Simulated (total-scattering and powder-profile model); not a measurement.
# Distances between atoms in Cu₃SbS₃: the function G(r)

Cu₃SbS₃ (space group P2₁/c, No. 14); a = 7.844 Å, b = 10.269 Å, c = 13.405 Å and β = 90.3° (computed by DFT). G(r) = 4πr(ρ(r) − ρ₀) was simulated for X-rays from the atoms' positions and thermal motion, cut at Q = 18 Å⁻¹ as a measurement would be.

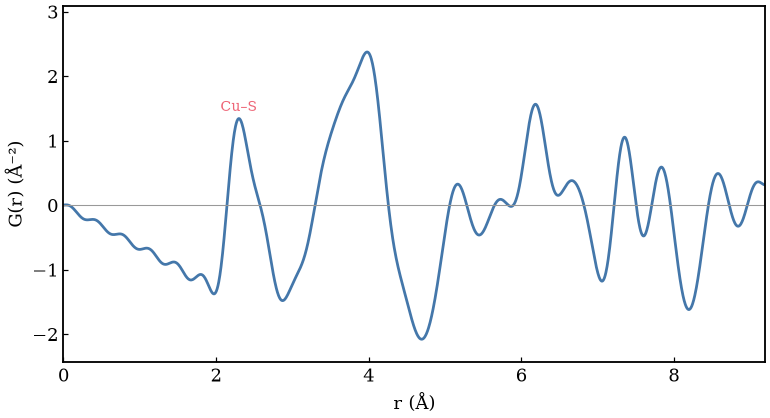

The first peak, at 2.30 Å, comes from Cu–S pairs: in the structure Cu has on average three S neighbours at 2.25 to 2.32 Å. Sb–S pairs at 2.48 to 2.53 Å and Cu–Cu pairs at 2.63 to 2.70 Å lie under the same peak or beside it. Next come Cu–Cu pairs at 2.95 to 3.00 Å. Below the first distance there are no pairs, so G(r) falls along −4πρ₀r, here with ρ₀ = 0.052 atoms/Å³; the ripples on that line and between the peaks come from the cut at Q = 18 Å⁻¹. With X-rays a pair counts by the product of its electrons: Sb–Sb weighs 10 times as much as S–S.

| pair | distance (Å) | neighbours per first atom |
| --- | --- | --- |
| Cu–S | 2.25 to 2.32 | 3 |
| Sb–S | 2.48 to 2.53 | 3 |
| Cu–Cu | 2.63 to 2.70 | 1 |
| Cu–Cu | 2.95 to 3.00 | 0.8 |
| Cu–Cu | 3.15 to 3.41 | 1.8 |
| Cu–S | 3.16 to 3.45 | 1.3 |
| Cu–Sb | 3.38 to 3.82 | 2.3 |
